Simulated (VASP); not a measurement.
# Electron bands of LaAlGe, by element

LaAlGe in the tetragonal space group I4₁md; a = 4.336 Å and c = 14.828 Å. Calculated in VASP with the LDA functional (6 × 6 × 6 k-points). The size of the dots shows how much of each state lies on each element, as shares of the weight projected on atoms.

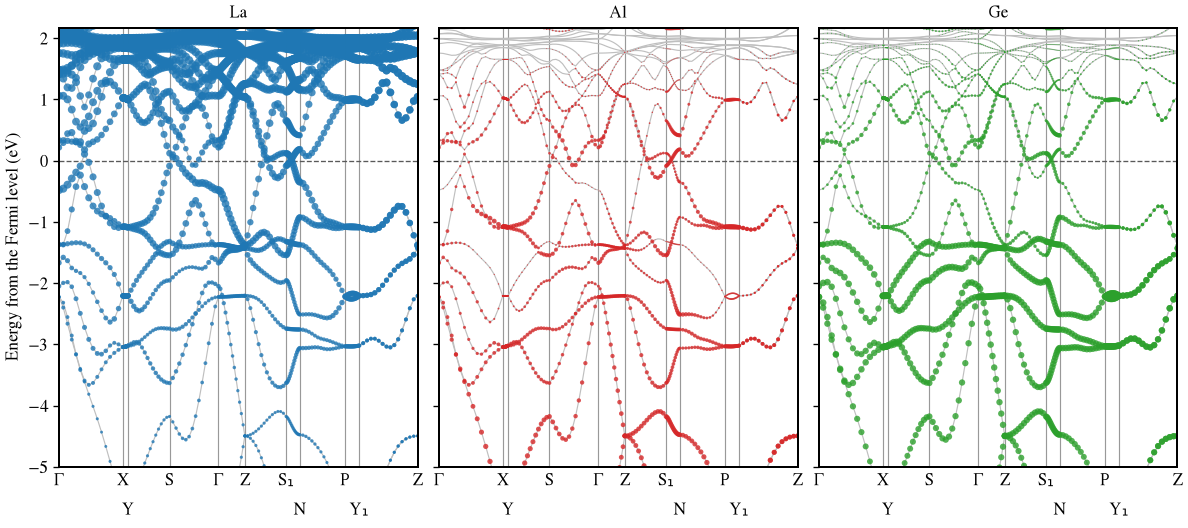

Within 0.3 eV of the Fermi level the states on these lines have 63 % of their weight on La, 21 % on Ge and 16 % on Al. The run leaves out spin–orbit coupling, which splits some of these bands by up to a few tenths of an eV.

The run (VASP, SCF and bands, LDA, LaAlGe, 6 atoms, k-mesh 6×6×6, cutoff 410 eV) took 3 min on 4 MPI ranks of Intel Xeon 6975P-C (Granite Rapids), shared host.
